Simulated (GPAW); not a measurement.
Consider Cd vacancy in CdO.

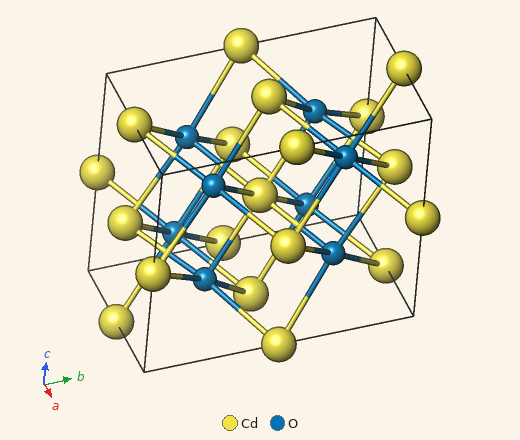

The structure (cadmium yellow, oxygen blue). Some periodic images of atoms are drawn too.

```cif
data_structure
_symmetry_space_group_name_H-M 'P 1'
_symmetry_Int_Tables_number 1
_cell_length_a 6.6454
_cell_length_b 6.6454
_cell_length_c 6.6454
_cell_angle_alpha 60.000
_cell_angle_beta 60.000
_cell_angle_gamma 60.000
_cell_volume 207.51
loop_
_atom_site_label
_atom_site_type_symbol
_atom_site_fract_x
_atom_site_fract_y
_atom_site_fract_z
_atom_site_occupancy
Cd1 Cd 0.00080 0.99991 0.49959 1
Cd2 Cd 0.00026 0.50018 0.99983 1
Cd3 Cd 0.50069 0.00082 0.99938 1
Cd4 Cd 0.00042 0.50095 0.49926 1
Cd5 Cd 0.49980 0.99997 0.50029 1
Cd6 Cd 0.50066 0.50005 0.99940 1
Cd7 Cd 0.50064 0.50015 0.49926 1
O8 O 0.25006 0.25063 0.24985 1
O9 O 0.26066 0.26269 0.73824 1
O10 O 0.26380 0.73859 0.26099 1
O11 O 0.73715 0.26194 0.26299 1
O12 O 0.26443 0.73689 0.73577 1
O13 O 0.73780 0.26221 0.73713 1
O14 O 0.74002 0.73817 0.26084 1
O15 O 0.75045 0.75000 0.74977 1
```

Absorber: atom 15, with 6 Cd at 2.35 Å (octahedral). Method: GPAW, PBE, excited-electron core hole (neutral cell), 15-atom cell with 6.6 Å between holes, 5×5×5 k points, dipole transitions, Gaussian full width 0.9 eV up to 4 eV, rising linearly to 3.5 eV at 25 eV.

What does the O K edge look like?

Main maxima up to 24 eV above the zero (height): 4.3 eV (3.24), 8.5 eV (2.26) and 12.8 eV (0.77). A K edge sees empty p states on the absorber. The total-energy difference is 527.60 eV. The functional leaves an error of a few eV in such absolute values.

The O K spectrum (energy from the lowest empty level; intensity scaled to a mean of 1 over the first 20 eV):

```tsv
E (eV)	intensity
-2.0	0.00
-0.5	0.00
1.0	0.11
2.5	0.73
4.0	3.00
5.5	1.59
7.0	1.85
8.5	2.26
10.0	0.87
11.5	0.58
13.0	0.76
14.5	0.50
16.0	0.39
17.5	0.34
19.0	0.41
20.5	0.75
22.0	1.32
23.5	1.90
25.0	2.10
26.5	1.77
```

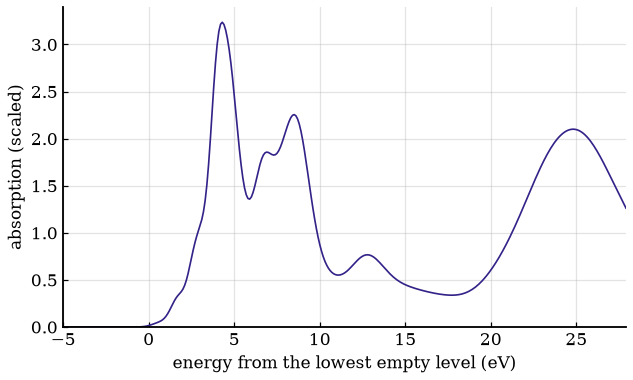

The O K edge.

The hole lies in one spin channel, while the script sums the empty states of both and takes the lower zero; where the two channels are split, this blurs and shifts the curve. The cell shows no gap over 0.35 eV; the host's own band filling, the defect's levels or the functional may be the cause. The spins start ferromagnetically in a simple order, which needn't be the measured one; gap and edge can depend on it. In so small a cell the defects form an ordered array, and no site is far from one. The mesh is coarse (0.23 Å⁻¹ between points), so small maxima may be mesh ripples. Lifetime broadening is put in by hand, and intensities beyond about 20 eV depend on it and on the partial waves.

Wall times of the underlying runs (GPAW, PBE, spin-polarised, Cd7O8, 15 atoms, cutoff 450 eV), all on 4 MPI ranks of Arm Neoverse N1, shared host:

| run | k-mesh | spectrum's k-mesh | empty bands | core hole | wall time |
| --- | --- | --- | --- | --- | --- |
| SCF | 5×5×5 | – | – | – | 18 min |
| core-level spectrum | 4×4×4 | 5×5×5 | 99 | XCH | 35 min |

[Banner, clock and machine lines of the logs are left out without a mark of their own.]

[Logs are printed without paths, hosts, clocks, repeated set-up lines and the standing remarks that a program may print on its own settings, such as how far it seeks lower states.]

[Hosts, paths, dates, database ids (printed as entryN), source tags and the programs' standing remarks are cut or masked in the printed files.]

[Lists of maxima count a maximum above −3 eV only where it reaches 4 % of the highest in the window and stands out from its surroundings by 2 % of it (1.5 % where it reaches 55 %); shoulders and weaker maxima are passed over, and of the rest the first, up to two pre-edge ones and the few strongest are named.]
